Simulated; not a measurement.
**B2H6OSi: single points with varied inputs**

How do the results and run time of B2H6OSi respond when the settings are drawn wide?

Computed with an electronic-structure code, Gaussian basis. Level: the settings change from run to run.

## 1. The geometry

An earlier PBE0-D4 in a triple-zeta def2 set relaxation fixed the geometry.

SMILES `BO[SiH2]B`, 10 atoms, charge 0, spin multiplicity 1.

Atoms are counted from 1 here; the program's logs count them from 0.

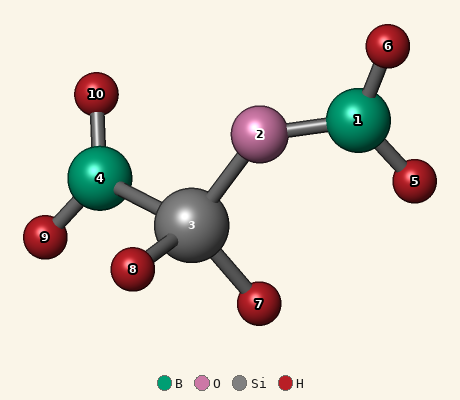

The structure; boron teal, oxygen pink, silicon grey, hydrogen red; atoms are numbered from 1 in the order of the file.

## 2. B2PLYP/6-31G

Set apart from the defaults: charge +1, multiplicity 2.

in.yaml

```yaml
crystal:
  periodic: [false, false, false]
  atoms:
    - {symbol: B, position_ang: [-1.561873, 1.345189, 0.643219]}
    - {symbol: O, position_ang: [-0.292293, 1.025740, 0.336885]}
    - {symbol: Si, position_ang: [0.359637, -0.110691, -0.691494]}
    - {symbol: B, position_ang: [1.554565, -1.416177, 0.241549]}
    - {symbol: H, position_ang: [-2.475148, 0.753147, 0.126303]}
    - {symbol: H, position_ang: [-1.748443, 2.223870, 1.437776]}
    - {symbol: H, position_ang: [-0.747171, -0.840530, -1.378568]}
    - {symbol: H, position_ang: [1.139163, 0.634032, -1.719271]}
    - {symbol: H, position_ang: [2.108018, -2.250591, -0.413916]}
    - {symbol: H, position_ang: [1.746647, -1.415189, 1.420418]}
basis:
  gaussian: {orbitals: 6-31G}
total_charge: 1
magnetization: {spin_polarized: true, initial_magnetization: 1}
hamiltonian: {xc: {name: B2PLYP}}
output: {forces: true}
```

Launch:

```console
dft run in.yaml --threads 2 --pin off --events-out ev --progress --plain --max-ram 4352MiB
```

The program printed (excerpt; [...] marks lines left out):

```text
Functional definition: B2PLYP
  name "B2PLYP"
  cite "Grimme, J. Chem. Phys. 124, 034108 (2006) doi:10.1063/1.2148954"
  cite "Becke, Phys. Rev. A 38, 3098 (1988) doi:10.1103/PhysRevA.38.3098"
  cite "Lee, Yang & Parr, Phys. Rev. B 37, 785 (1988) doi:10.1103/PhysRevB.37.785"
[...]
659 factors; integrals over basis functions are off by at most 2.3e-4 eV
[...]
mean field -11350.98626173 eV, -417.1410511438 hartree, gradient 7.3e-6 eV, S^2 0.764434; 4 other end points of the search recorded, 0 dependent functions left out
8 core orbitals not correlated: weight in the atoms' cores, before any rotation towards them, 1.000 or more for the frozen orbitals, at most 0.000 for the correlated occupied ones
reference -11350.98641998 eV, -417.1410569593 hartree; 11, 10 occupied and 33, 34 virtual orbitals, 659 factors
second order -9.70407920 eV of doubles, -0.00000000 eV of singles
[...]
Total energy: -11353.60652136 eV, -417.2373439092 hartree
Atom 0 at    -1.561873     1.345189     0.643219 Å, force     0.054772     1.083385     1.044203 eV/Å
Atom 1 at    -0.292293     1.025740     0.336885 Å, force    -1.773803     0.706736     0.175890 eV/Å
Atom 2 at     0.359637    -0.110691    -0.691494 Å, force     1.608097    -0.636509    -2.388142 eV/Å
Atom 3 at     1.554565    -1.416177     0.241549 Å, force     1.374825    -1.739140     0.847861 eV/Å
Atom 4 at    -2.475148     0.753147     0.126303 Å, force    -0.189165     0.244434    -0.181335 eV/Å
Atom 5 at    -1.748443     2.223870     1.437776 Å, force    -0.322274    -0.155351     0.298168 eV/Å
Atom 6 at    -0.747171    -0.840530    -1.378568 Å, force    -0.324819    -0.448234     0.402420 eV/Å
Atom 7 at     1.139163     0.634032    -1.719271 Å, force     0.230515     0.117891     0.164691 eV/Å
Atom 8 at     2.108018    -2.250591    -0.413916 Å, force    -0.305435     0.351645    -0.300370 eV/Å
Atom 9 at     1.746647    -1.415189     1.420418 Å, force    -0.352713     0.475143    -0.063387 eV/Å
Dipole moment:    -0.136682    -0.292924    -0.046750 e Å
```

It took 7 s on 2 threads of Arm Neoverse V2, shared host.

Largest force 2.949 eV/Å, ⟨S²⟩ 0.764.

## 3. B3LYP/STO-3G

This run has charge +1, multiplicity 2, atoms shaken by 0.08 Å, D4 dispersion, relativity set to none.

in.yaml

```yaml
crystal:
  periodic: [false, false, false]
  atoms:
    - {symbol: B, position_ang: [-1.593359, 1.286789, 0.606992]}
    - {symbol: O, position_ang: [-0.303362, 1.040275, 0.410088]}
    - {symbol: Si, position_ang: [0.280609, -0.112799, -0.727841]}
    - {symbol: B, position_ang: [1.427731, -1.341978, 0.294571]}
    - {symbol: H, position_ang: [-2.574382, 0.646771, 0.136472]}
    - {symbol: H, position_ang: [-1.645950, 2.204523, 1.503856]}
    - {symbol: H, position_ang: [-0.753726, -0.850583, -1.398764]}
    - {symbol: H, position_ang: [1.220603, 0.855853, -1.609139]}
    - {symbol: H, position_ang: [2.156990, -2.312448, -0.360248]}
    - {symbol: H, position_ang: [1.856090, -1.410002, 1.438832]}
basis:
  gaussian: {orbitals: STO-3G}
total_charge: 1
magnetization: {spin_polarized: true, initial_magnetization: 1}
hamiltonian: {xc: {name: B3LYP}, dispersion: d4, pseudopotentials: {relativity: none}}
```

Launched as before.

The program printed (excerpt; [...] marks lines left out):

```text
Functional definition: B3LYP
  name "B3LYP"
  cite "Stephens, Devlin, Chabalowski & Frisch, J. Phys. Chem. 98, 11623 (1994) doi:10.1021/j100096a001"
  cite "Becke, Phys. Rev. A 38, 3098 (1988) doi:10.1103/PhysRevA.38.3098"
  cite "Lee, Yang & Parr, Phys. Rev. B 37, 785 (1988) doi:10.1103/PhysRevB.37.785"
  cite "Vosko, Wilk & Nusair, Can. J. Phys. 58, 1200 (1980) doi:10.1139/p80-159"
[...]
379 factors; integrals over basis functions are off by at most 5.8e-5 eV
[...]
mean field -11229.96898265 eV, -412.6937481659 hartree, gradient 4.3e-5 eV, S^2 0.756601; 3 other end points of the search recorded, 0 dependent functions left out
reference -11229.96918049 eV, -412.6937554365 hartree; 19, 18 occupied and 11, 12 virtual orbitals, 379 factors
Total energy: -11230.20365671 eV, -412.7023722788 hartree
```

Wall time 1.4 s (2 threads of Arm Neoverse V2, shared host).

⟨S²⟩ 0.757.

## 4. BLYP/def2-mTZVPP

Options: a point charge of 0.50 e beside it.

in.yaml

```yaml
crystal:
  periodic: [false, false, false]
  atoms:
    - {symbol: B, position_ang: [-1.561873, 1.345189, 0.643219]}
    - {symbol: O, position_ang: [-0.292293, 1.025740, 0.336885]}
    - {symbol: Si, position_ang: [0.359637, -0.110691, -0.691494]}
    - {symbol: B, position_ang: [1.554565, -1.416177, 0.241549]}
    - {symbol: H, position_ang: [-2.475148, 0.753147, 0.126303]}
    - {symbol: H, position_ang: [-1.748443, 2.223870, 1.437776]}
    - {symbol: H, position_ang: [-0.747171, -0.840530, -1.378568]}
    - {symbol: H, position_ang: [1.139163, 0.634032, -1.719271]}
    - {symbol: H, position_ang: [2.108018, -2.250591, -0.413916]}
    - {symbol: H, position_ang: [1.746647, -1.415189, 1.420418]}
basis:
  gaussian: {orbitals: def2-mTZVPP, point_charges: [{charge: 0.50, position_ang: [6.308, 0.974, 0.044]}]}
hamiltonian: {xc: {name: BLYP}}
output: {forces: true}
```

Launched as before.

The program printed (excerpt; [...] marks lines left out):

```text
Functional definition: BLYP
  name "BLYP"
  cite "Becke, Phys. Rev. A 38, 3098 (1988) doi:10.1103/PhysRevA.38.3098"
  cite "Lee, Yang & Parr, Phys. Rev. B 37, 785 (1988) doi:10.1103/PhysRevB.37.785"
[...]
1091 factors; their error is unknown
[...]
mean field -11375.43861366 eV, -418.0396585029 hartree, gradient 5.4e-5 eV, S^2 0.000000; 0 other end points of the search recorded, 0 dependent functions left out
[...]
reference -11375.43903386 eV, -418.0396739448 hartree; 19, 19 occupied and 100, 100 virtual orbitals, 1091 factors
Total energy: -11375.43903386 eV, -418.0396739448 hartree
Atom 0 at    -1.561873     1.345189     0.643219 Å, force    -0.716106     0.202619     0.191779 eV/Å
Atom 1 at    -0.292293     1.025740     0.336885 Å, force     0.412245     0.345986     0.275377 eV/Å
Atom 2 at     0.359637    -0.110691    -0.691494 Å, force     0.148886    -0.489830    -0.412895 eV/Å
Atom 3 at     1.554565    -1.416177     0.241549 Å, force    -0.013156    -0.074379     0.010410 eV/Å
Atom 4 at    -2.475148     0.753147     0.126303 Å, force    -0.006440     0.000045    -0.001688 eV/Å
Atom 5 at    -1.748443     2.223870     1.437776 Å, force     0.000865     0.025416     0.024078 eV/Å
Atom 6 at    -0.747171    -0.840530    -1.378568 Å, force    -0.001475    -0.041992    -0.058246 eV/Å
Atom 7 at     1.139163     0.634032    -1.719271 Å, force     0.067773     0.047995    -0.065205 eV/Å
Atom 8 at     2.108018    -2.250591    -0.413916 Å, force     0.058578    -0.030777    -0.019737 eV/Å
Atom 9 at     1.746647    -1.415189     1.420418 Å, force     0.038984     0.007837     0.053008 eV/Å
Dipole moment:     0.045761    -0.201957    -0.118179 e Å
```

Wall time 1.7 s (2 threads of Arm Neoverse V2, shared host).

Largest force 0.769 eV/Å, dipole 1.15 D.

## 5. wPBEh/def2-TZVPD

Options: high accuracy.

Changes to in.yaml since step 4:

```diff
@@ -14,4 +14,4 @@
 basis:
-  gaussian: {orbitals: def2-mTZVPP, point_charges: [{charge: 0.50, position_ang: [6.308, 0.974, 0.044]}]}
-hamiltonian: {xc: {name: BLYP}}
-output: {forces: true}
+  gaussian: {orbitals: def2-TZVPD}
+hamiltonian: {xc: {name: wPBEh}}
+accuracy: high
```

The command is unchanged.

The program printed (excerpt; [...] marks lines left out):

```text
Functional definition: wPBEh
  name "wPBEh"
  cite "Heyd, Scuseria & Ernzerhof, J. Chem. Phys. 118, 8207 (2003) doi:10.1063/1.1564060"
  cite "Krukau, Vydrov, Izmaylov & Scuseria, J. Chem. Phys. 125, 224106 (2006) doi:10.1063/1.2404663"
  cite "Heyd & Scuseria, J. Chem. Phys. 120, 7274 (2004) doi:10.1063/1.1668634"
  cite "Ernzerhof & Perdew, J. Chem. Phys. 109, 3313 (1998) doi:10.1063/1.476928"
  cite "Perdew, Burke & Ernzerhof, Phys. Rev. Lett. 77, 3865 (1996) doi:10.1103/PhysRevLett.77.3865"
  parent pbe
[...]
3542 factors; integrals over basis functions are off by at most 3.9e-9 eV
177 factors; integrals over basis functions are off by at most 2.2e-9 eV
[...]
mean field -11370.20643222 eV, -417.8473793812 hartree, gradient 3.7e-8 eV, S^2 0.000000; 0 other end points of the search recorded, 0 dependent functions left out
reference -11370.20643806 eV, -417.8473795960 hartree; 19, 19 occupied and 192, 192 virtual orbitals, 3542 factors
Total energy: -11370.20643806 eV, -417.8473795960 hartree
```

Run time: 21 s. Hardware: 2 threads of Arm Neoverse V2, shared host; peak memory 1.3 GiB.

## 6. PBEsol/6-31G*

Set apart from the defaults: a grid of angular degree 23, D4 dispersion.

Changes to in.yaml since step 5:

```diff
@@ -14,4 +14,4 @@
 basis:
-  gaussian: {orbitals: def2-TZVPD}
-hamiltonian: {xc: {name: wPBEh}}
-accuracy: high
+  gaussian: {orbitals: "6-31G*", final_grid: {core_spheres: 8, valence_spheres: 7, degree: 23}}
+hamiltonian: {xc: {name: PBEsol}, dispersion: d4}
+output: {forces: true}
```

The command is unchanged.

The program printed (excerpt; [...] marks lines left out):

```text
Functional definition: PBEsol
  name "PBEsol"
  cite "Perdew et al., Phys. Rev. Lett. 100, 136406 (2008) doi:10.1103/PhysRevLett.100.136406"
  cite "Perdew, Burke & Ernzerhof, Phys. Rev. Lett. 77, 3865 (1996) doi:10.1103/PhysRevLett.77.3865"
  parent pbesol
[...]
895 factors; their error is unknown
[...]
mean field -11336.42924691 eV, -416.6060907162 hartree, gradient 1.8e-5 eV, S^2 0.000000; 0 other end points of the search recorded, 0 dependent functions left out
[...]
reference -11336.42928345 eV, -416.6060920589 hartree; 19, 19 occupied and 57, 57 virtual orbitals, 895 factors
Total energy: -11336.48579670 eV, -416.6081688828 hartree
Atom 0 at    -1.561873     1.345189     0.643219 Å, force    -0.208535     0.005072     0.014475 eV/Å
Atom 1 at    -0.292293     1.025740     0.336885 Å, force     0.187232     0.489115     0.380841 eV/Å
Atom 2 at     0.359637    -0.110691    -0.691494 Å, force     0.318258    -0.495721    -0.038771 eV/Å
Atom 3 at     1.554565    -1.416177     0.241549 Å, force    -0.192337     0.207889    -0.153628 eV/Å
Atom 4 at    -2.475148     0.753147     0.126303 Å, force    -0.230863    -0.178180    -0.153778 eV/Å
Atom 5 at    -1.748443     2.223870     1.437776 Å, force    -0.007367     0.233949     0.213502 eV/Å
Atom 6 at    -0.747171    -0.840530    -1.378568 Å, force    -0.225800    -0.168157    -0.187387 eV/Å
Atom 7 at     1.139163     0.634032    -1.719271 Å, force     0.148892     0.141665    -0.220357 eV/Å
Atom 8 at     2.108018    -2.250591    -0.413916 Å, force     0.150986    -0.229334    -0.174452 eV/Å
Atom 9 at     1.746647    -1.415189     1.420418 Å, force     0.059534    -0.006298     0.319555 eV/Å
Dipole moment:     0.173768    -0.232359    -0.120050 e Å
```

Wall time 0.7 s (2 threads of Arm Neoverse V2, shared host).

Largest force 0.648 eV/Å, dipole 1.51 D.

[end of part 1 of 2]
